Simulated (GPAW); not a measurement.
# BaTe: optical spectrum from first principles

Wanted: where BaTe starts to absorb, how strongly, and its refractive index. The cell comes from an older database entry, whose edges can differ from later determinations, mostly by under a per cent.

Main program and level: GPAW 26.7.0; DFT, PBE, plane-wave PAW (GPAW data sets), scalar-relativistic, RPA, optical limit.

The database entry behind the starting cell differs from later determinations by our own check (about 2.5 % short), so it need not match the best structure at ambient conditions.

**1. The structure**

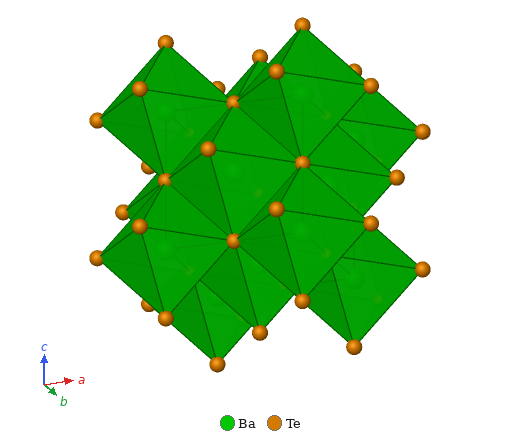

Start, viewed from a free direction; barium green, tellurium orange. This picture shows the conventional cell, with its axes. Some periodic images of atoms are drawn too.

Structure file:

```xyz
2
Lattice="0.0000 3.4100 3.4100 3.4100 0.0000 3.4100 3.4100 3.4100 0.0000" Properties=species:S:1:pos:R:3 pbc="T T T"
Ba    0.0000    0.0000    0.0000
Te    3.4100    3.4100    3.4100
```

**2. Bands for the response**

At the fixed density, many empty bands are solved on the mesh of the response, since the spectrum sums over them.

This step: DFT, PBE, plane-wave PAW (GPAW data sets), scalar-relativistic, bands at fixed density (GPAW 26.7.0).

nscf.py

```python
from ase.dft.bandgap import bandgap
from gpaw import GPAW, FermiDirac

calc = GPAW('gs.gpw').fixed_density(kpts={'size': (9, 9, 9), 'gamma': True}, nbands=72, convergence={'bands': 66},
                                    occupations=FermiDirac(0.001), txt='nscf.txt')
print('gap (eV)', bandgap(calc, output=None)[0])
print('direct gap (eV)', bandgap(calc, direct=True, output=None)[0])
print('top band over the Fermi level (eV)', min(calc.get_eigenvalues(kpt=k)[65] for k in range(len(calc.get_ibz_k_points()))) - calc.get_fermi_level())
calc.write('full.gpw', mode='all')
```

The run is started by

```
$ OMP_NUM_THREADS=1 python nscf.py
```

Numbers of over 12 decimals in the logs are rounded to 6 here.

What it wrote:

```text
Diagonalizing LCAO Hamiltonian
Converting LCAO to pw mode
convergence criteria:
- Maximum integral of absolute [eigenst]ate change: 4e-08 eV^2 / valence electron
maximum number of iterations: 150

SCF iterations
|iter     |      energy | eigst |  dens |
|iter:   1||             | +4.09 |       |
|iter:   2||             | +2.89 |       |
|iter:   3||             | +1.79 |       |
|iter:   4||             | +0.74 |       |
|iter:   5||             | +0.08 |       |
|iter:   6||             | -0.44 |       |
|iter:   7||             | -0.90 |       |
|iter:   8||             | -1.23 |       |
|iter:   9||             | -1.61 |       |
|iter:  10||             | -2.00 |       |
|iter:  11||             | -2.43 |       |
|iter:  12||             | -2.88 |       |
|iter:  13||             | -3.32 |       |
|iter:  14||             | -3.78 |       |
|iter:  15||             | -4.23 |       |
|iter:  16||             | -4.63 |       |
|iter:  17||             | -4.94 |       |
|iter:  18||             | -5.30 |       |
|iter:  19||             | -5.57 |       |
|iter:  20||             | -5.84 |       |
|iter:  21||             | -6.08 |       |
|iter:  22||             | -6.32 |       |
|iter:  23||             | -6.53 |       |
|iter:  24||             | -6.76 |       |
|iter:  25||             | -6.99 |       |
|iter:  26||             | -7.24 |       |
|iter:  27||             | -7.46c|       |
SCF steps: 27
  __  _  _
 | _ |_)|_||  |
 |__||  | ||/\| - 26.7.0

Versions:
  Python: 3.12.14
  ASE:    3.29.0
  Numpy:  2.5.5
  Scipy:  1.18.1
  Libxc:  7.0.0

Input parameters:
  mode=PW(ecut=500.0),
  convergence={'bands': 66},
  gpts=array([25, 25, 25]),
  kpts=MonkhorstPack(size=(9, 9, 9), gamma=True),
  maxiter=150,
  nbands=72,
  occupations=Occupations(name='fermi-dirac', width=0.001, fixmagmom=False),
  parallel={},
  xc=XC(name='PBE')

--- standard output ---
gap (eV) 1.385864
direct gap (eV) 1.759554
top band over the Fermi level (eV) 38.801824
```

Run time: 3.5 min. Hardware: 1 thread of Arm Neoverse V1, shared host; peak memory 0.25 GiB.

Numbers from this step:

```
gap on the k-mesh      : 1.386 eV
direct gap on the mesh : 1.760 eV
```

**3. Dielectric function, RPA**

Transitions between filled and empty bands, summed over the zone, give the optical response, so mesh, band count and broadening shape it.

The induced potential is part of this response.

This step: DFT, PBE, plane-wave PAW (GPAW data sets), scalar-relativistic, RPA, optical limit (GPAW 26.7.0).

df.py

```python
from gpaw.response.df import DielectricFunction

df = DielectricFunction('full.gpw', frequencies={'type': 'nonlinear', 'domega0': 0.03, 'omega2': 8},
                        ecut=50,
                        eta=0.15,
                        nbands=66,
                        txt='df.txt')
for direction in ['x']:
    df.get_dielectric_function(xc='RPA', direction=direction, filename=f'df_{direction}.csv')
```

The run is started by

```
$ OMP_NUM_THREADS=1 python df.py
```

What it wrote:

```text
Using integrator: PointIntegrator
NonLinearFrequencyDescriptor(from 0.000 to 72.933 eV, 510 points)
Nonperiodic BCs:  [False False False]
Using integrator: PointIntegrator
NonLinearFrequencyDescriptor(from 0.000 to 72.933 eV, 510 points)
Nonperiodic BCs:  [False False False]

Calculating chi0 body with:
    Ground state adapter containing:
    Number of spins: 1
    Number of kpoints: 729
    Number of irreducible kpoints: 35
    Number of completely occupied states: 8
    Number of partially occupied states: 8

    Linear response parametrization:
    q_c: [0.0, 0.0, 0.0]
    Number of frequency points: 510
    Planewave cutoff: 50.0
    Number of bands: 66
    Number of planewaves: 59
    Broadening (eta): 0.15

Integrating chi0 body.

Symmetries of q_c:
    Direct symmetries (Uq -> q): 48
    Indirect symmetries (TUq -> q): 0
In total 48 allowed symmetries.

35 groups of equivalent kpoints. 95.198903% reduction.

Integral kind: spectral function

Calculating chi0 optical extensions with:
    Ground state adapter containing:
    Number of spins: 1
    Number of kpoints: 729
    Number of irreducible kpoints: 35
    Number of completely occupied states: 8
    Number of partially occupied states: 8

    Linear response parametrization:
    Number of frequency points: 510
    Planewave cutoff: 50.0
    Number of bands: 66
    Number of planewaves: 59
    Broadening (eta): 0.15
Integrating chi0 head and wings.

Symmetries of q_c:
    Direct symmetries (Uq -> q): 48
    Indirect symmetries (TUq -> q): 0
In total 48 allowed symmetries.

35 groups of equivalent kpoints. 95.198903% reduction.

Integral kind: spectral function wings
```

Run time: 16 s. Hardware: 1 thread; peak memory 0.32 GiB.

Numbers from this step:

```
electronic dielectric constant ε∞, mean over x, y and z (by symmetry where fewer were run) : 5.962
main peak of Im epsilon, first axis                                                        : 5.047 eV
```

Some rows of df_x.csv (energy; Re and Im without local fields; Re and Im with them):

```text
0.000000, 7.015421, 0.000000, 5.961924, 0.000000
0.429336, 7.093365, 0.056672, 6.022485, 0.044003
0.878195, 7.371671, 0.140416, 6.238320, 0.108730
1.347938, 8.045065, 0.361099, 6.758778, 0.278836
1.840057, 8.732353, 1.687181, 7.259978, 1.305953
2.356191, 8.074222, 3.518105, 6.778898, 2.605519
2.898142, 7.987328, 4.083223, 6.903636, 3.028261
3.467895, 7.293051, 5.027338, 6.470563, 3.954475
4.067647, 7.008314, 6.469053, 6.072018, 4.988897
4.699832, 4.037151, 7.409992, 3.917775, 5.992567
5.367152, 1.525476, 8.160204, 2.239364, 6.786030
6.072622, -0.313629, 8.196601, 1.120525, 7.252970
6.819608, -2.198041, 5.540729, -1.285005, 5.596548
7.611886, -2.083939, 2.462922, -1.906922, 2.652573
8.453705, -0.691886, 1.657765, -0.691685, 1.608260
9.349861, 0.348879, 1.859525, 0.166388, 1.274634
10.305790, -0.024161, 1.333226, -0.051910, 1.064483
11.327680, 0.338302, 0.756404, 0.176740, 0.623690
12.422601, 0.507865, 1.104019, 0.714435, 0.757561
13.598673, 0.814556, 0.810886, 0.581178, 1.009731
```

The Im ε, E ∥ x has structure finer than the step of the table below, so its rows give means over 0.5 eV, whole bins alone (the curve runs from 0 to 14.0 eV). Peaks (eV: height): 4.56: 6.82, 5.03: 7.30, 6.07: 7.25.

Values under the direct gap are tails of Lorentzian lines. The Im ε, E ∥ x by photon energy; means over each step:

| photon energy (eV) | Im ε, E ∥ x |
| --- | --- |
| 0.5 | 0.0533 |
| 1.0 | 0.141 |
| 1.5 | 0.549 |
| 2.0 | 1.75 |
| 2.5 | 2.62 |
| 3.0 | 3.25 |
| 3.5 | 4.20 |
| 4.0 | 4.88 |
| 4.5 | 6.07 |
| 5.0 | 6.67 |
| 5.5 | 6.48 |
| 6.0 | 6.82 |
| 6.5 | 6.12 |
| 7.0 | 5.11 |
| 7.5 | 3.22 |
| 8.0 | 2.16 |
| 8.5 | 1.60 |
| 9.0 | 1.16 |
| 9.5 | 1.54 |
| 10.0 | 1.27 |
| 10.5 | 1.04 |
| 11.0 | 0.782 |
| 11.5 | 0.615 |
| 12.0 | 0.644 |
| 12.5 | 0.757 |
| 13.0 | 0.815 |
| 13.5 | 1.01 |

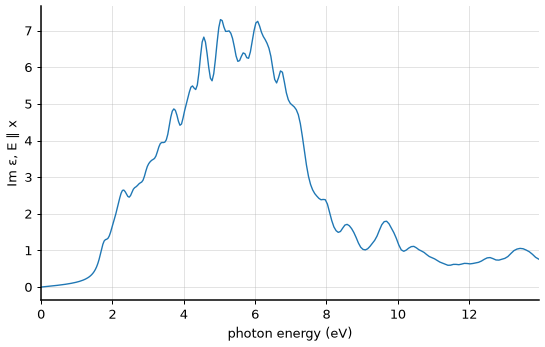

Im ε, E ∥ x, plotted against photon energy.

The Re ε, E ∥ x by photon energy:

| photon energy (eV) | Re ε, E ∥ x |
| --- | --- |
| 0 | 5.96 |
| 1 | 6.33 |
| 2 | 7.46 |
| 3 | 6.81 |
| 4 | 6.10 |
| 5 | 4.26 |
| 6 | 1.71 |
| 7 | -1.40 |
| 8 | -1.51 |
| 9 | -0.491 |
| 10 | -0.489 |
| 11 | -0.00312 |
| 12 | 0.537 |
| 13 | 0.814 |

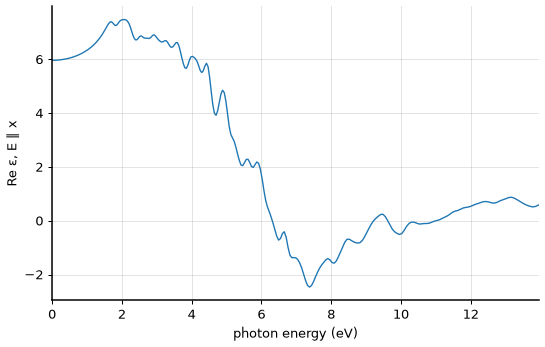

Re ε, E ∥ x against photon energy.

The reflectivity at normal incidence, E ∥ x has structure finer than the step of the table below, so its rows give means over 1 eV, whole bins alone (the curve runs from 0 to 14.0 eV). Peaks (eV: height): 7.4: 46.9, 10.0: 28.8.

Reflectivity at normal incidence, E ∥ x against photon energy; means over each step:

| photon energy (eV) | reflectivity at normal incidence, E ∥ x (%) |
| --- | --- |
| 1 | 18.8 |
| 2 | 21.9 |
| 3 | 22.9 |
| 4 | 25.3 |
| 5 | 29.0 |
| 6 | 32.4 |
| 7 | 40.0 |
| 8 | 40.4 |
| 9 | 25.8 |
| 10 | 22.4 |
| 11 | 16.5 |
| 12 | 5.44 |
| 13 | 4.86 |

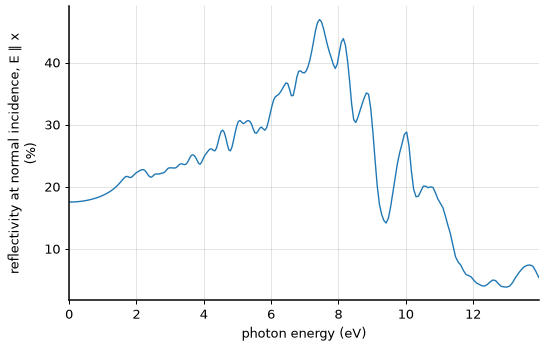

Reflectivity at normal incidence, E ∥ x against photon energy.

Table of refractive index n and extinction k by photon energy:

| photon energy (eV) | n | k |
| --- | --- | --- |
| 0 | 2.44 | 0 |
| 1 | 2.52 | 0.0269 |
| 2 | 2.75 | 0.304 |
| 3 | 2.68 | 0.622 |
| 4 | 2.63 | 0.896 |
| 5 | 2.51 | 1.43 |
| 6 | 2.13 | 1.68 |
| 7 | 1.38 | 1.82 |
| 8 | 0.792 | 1.46 |
| 9 | 0.579 | 0.908 |
| 10 | 0.641 | 0.949 |
| 11 | 0.624 | 0.627 |
| 12 | 0.828 | 0.385 |
| 13 | 0.986 | 0.397 |

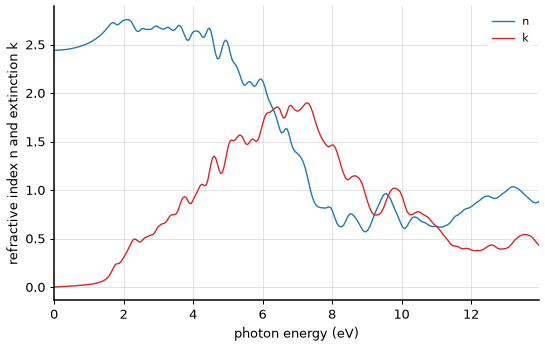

Refractive index n and extinction k against photon energy.

The Im ε, E ∥ x has structure finer than the step of the table below, so its rows give means over 1 eV, whole bins alone (the curve runs from 0 to 14.0 eV). Peaks (eV: height): without local fields 4.6: 8.58, 5.0: 9.23, 9.5: 2.26; with local fields 4.6: 6.82, 5.0: 7.30, 6.1: 7.25.

Values under the direct gap are tails of Lorentzian lines. The Im ε, E ∥ x by photon energy; means over each step:

| photon energy (eV) | without local fields | with local fields |
| --- | --- | --- |
| 1 | 0.214 | 0.166 |
| 2 | 2.27 | 1.71 |
| 3 | 4.34 | 3.27 |
| 4 | 6.40 | 5.00 |
| 5 | 8.24 | 6.61 |
| 6 | 7.53 | 6.60 |
| 7 | 4.85 | 4.93 |
| 8 | 1.98 | 2.13 |
| 9 | 1.50 | 1.33 |
| 10 | 1.51 | 1.34 |
| 11 | 0.905 | 0.796 |
| 12 | 0.995 | 0.659 |
| 13 | 0.904 | 0.862 |

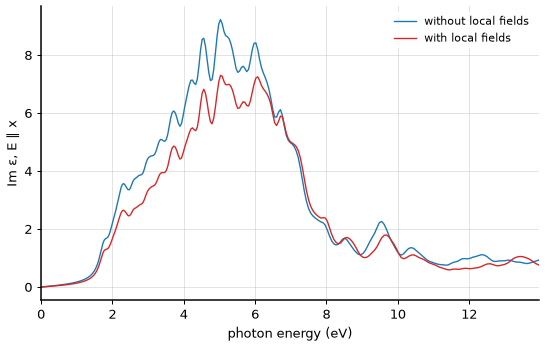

Im ε, E ∥ x against photon energy.

From ε follow the optical constants at some laser and lamp lines:

| wavelength (nm) | n | k | R (%) | 1/α |
| --- | --- | --- | --- | --- |
| 633 | 2.74 | 0.280 | 22.1 | 180 nm |
| 532 | 2.66 | 0.494 | 22.1 | 86 nm |
| 450 | 2.66 | 0.532 | 22.2 | 67 nm |
| 405 | 2.67 | 0.641 | 23.0 | 50 nm |
| 308 | 2.64 | 0.915 | 25.0 | 27 nm |
| 248 | 2.51 | 1.427 | 30.1 | 14 nm |
| 193 | 1.72 | 1.856 | 36.6 | 8.3 nm |

Below the direct gap, k and the depth come from the tails of the Lorentzian lines, not from transitions.

Rows near the edge hang on the gap, which this functional as a rule makes too small, and phonon-assisted absorption is left out.

**4. Summary of results**

```
electronic dielectric constant ε∞, mean over x, y and z (by symmetry where fewer were run) (RPA) : 5.96
main peak of Im epsilon, first axis                                                              : 5.05 eV
```

In words: At this level (PBE, RPA) BaTe has ε∞ = 5.96 and n = 2.49 at 1550 nm, and Im ε peaks at 5.0 eV. On the mesh the gap is 1.39 eV and the least direct gap 1.76 eV, so on this mesh the band edges lie at different points. Local fields change the static value along x from 7.02 to 5.96 (-15 %). Distinct maxima of Im ε, read by a parabola through the highest points, lie at 4.56 eV (6.8), 5.05 eV (7.3), 6.06 eV (7.3) and 6.73 eV (5.9). Excitons and phonon-assisted transitions are missing; PBE gaps are as a rule too small, which pulls the onset down and ε∞ up. Spin-orbit coupling is left out although heavy atoms are present. The sum runs over mesh points, so small or evenly spaced maxima can still be ripples of the mesh.

[Machine, clock and banner lines and Python warnings are left out of the logs.]

[Logs are printed without paths, hosts, clocks, repeated set-up lines and the standing remarks that a program may print on its own settings, such as how far it seeks lower states.]

[Hosts, paths, dates, database ids (printed as entryN), source tags and the programs' standing remarks are cut or masked in the printed files.]
